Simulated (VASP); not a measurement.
## C (Graphite 3R): energy above the lowest point, EXX against volume, fitted and tested on a withheld row

The database entry behind the starting cell is an old determination (1942), so it need not match the best structure at ambient conditions.

System: C (Graphite 3R), 2 C in the cell, space group R-3m. From the study “RPA total energies of C (Graphite 3R)”.

Method: exact exchange and RPA correlation on LDA orbitals, beside r2SCAN, beside HSE06; plane waves and PAW (VASP 6.6.1). LDA puts the volume 3.9 % below EXX+RPA, at roughly 1/173 of its cost. r2SCAN puts the volume 2.7 % below EXX+RPA, at roughly 1/53 of its cost. HSE06 puts the volume 3.3 % below EXX+RPA, at roughly 1/4 of its cost. Exact exchange and correlation are taken on one coarse mesh and aren't self-consistent; the correlation energy is extrapolated in the response cutoff by the program, which at the first volume adds -790 meV an atom to the value at the highest cutoff and varies with the volume; a small fit error says nothing about that part. NBANDS follows the largest plane-wave count of any k point, which rises in steps with the volume.

Results; the value marked ? is withheld:

```
volume (Å³/atom)  energy above the lowest point, EXX (meV/atom)
          8.0431                                          33.34
          8.3928                                           2.21
          8.6551                                           0.00
          8.9173                                              ?
           9.267                                          52.14
```

**Question.** Fit the rows given and predict the energy above the lowest point, EXX at volume = 8.9173 Å³/atom.

**Law.** Energy against volume follows the Birch–Murnaghan form, which is a polynomial in the Eulerian strain: second order (which fixes B′ at 4), a parabola in t = (V/8.6551)^(−2/3) − 1. In symbols, E = c0 + c1 t + c2 t², with energy above the lowest point, EXX in meV/atom.

**Fit.** Least squares on 4 rows gives c0 = 0.11009, c1 = -306.245 and c2 = 19363.4.

```
volume (Å³/atom)          t  computed     fit  computed − fit
          8.0431   0.050104     33.34  33.376          -0.036
          8.3928   0.020728      2.21   2.082           0.128
          8.6551          0      0.00   0.110          -0.110
           9.267  -0.044519     52.14  52.121           0.019
```

The slope vanishes at t = 0.007908, so the minimum lies at V = 8.6551 × (1 + t)^(−3/2) = 8.553 Å³/atom. There B = V d²E/dV² = (4/9)(1 + t)² (d²E/dt²) / V = 328 GPa.

Shape and fractional positions are held, so this modulus can lie above that of a cell free to relax.

**Prediction.** At volume = 8.9173 Å³/atom, t = -0.0197, so the law predicts 13.658 meV/atom. The computed value is 13.37 meV/atom, 0.288 below the prediction. The row lies between fitted rows, so this is an interpolation.

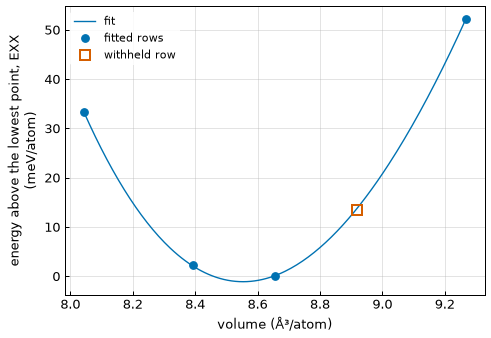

The rows, the fitted law and the withheld row.

Measured cost of this study's runs, whether or not they are used above (VASP, LDA, C, 2 atoms, k-mesh 8×8×8, cutoff 560 eV), all on 4 MPI ranks of Intel Xeon Platinum 8559C (Emerald Rapids), shared host:

| run | bands | screening cutoff | runs | wall time |
| --- | --- | --- | --- | --- |
| SCF | – | – | 10 | 3.2 to 6.2 s each |
| empty bands | – | – | 5 | 14 to 24 s each |
| ALGO = ACFDT | 504 | 160 eV | 1 | 15 min |
| ALGO = ACFDT | 516 | 160 eV | 1 | 17 min |
| ALGO = ACFDT | 524 | 160 eV | 1 | 9.9 min |
| ALGO = ACFDT | 548 | 160 eV | 1 | 10 min |
| ALGO = ACFDT | 564 | 160 eV | 1 | 11 min |

Each time is that of one step. Some steps read the files of earlier runs, which need not all be listed here.

[Lines on the potential files, build, host, timing and source positions are cut from VASP's logs without a mark.]

[Logs are printed without paths, hosts, clocks, repeated set-up lines and the standing remarks that a program may print on its own settings, such as how far it seeks lower states.]

[Hosts, paths, dates, database ids (printed as entryN), source tags and the programs' standing remarks are cut or masked in the printed files.]

[Pressures printed for these runs are not shown converged in the cutoff: they can be off by several GPa and have the wrong sign.]
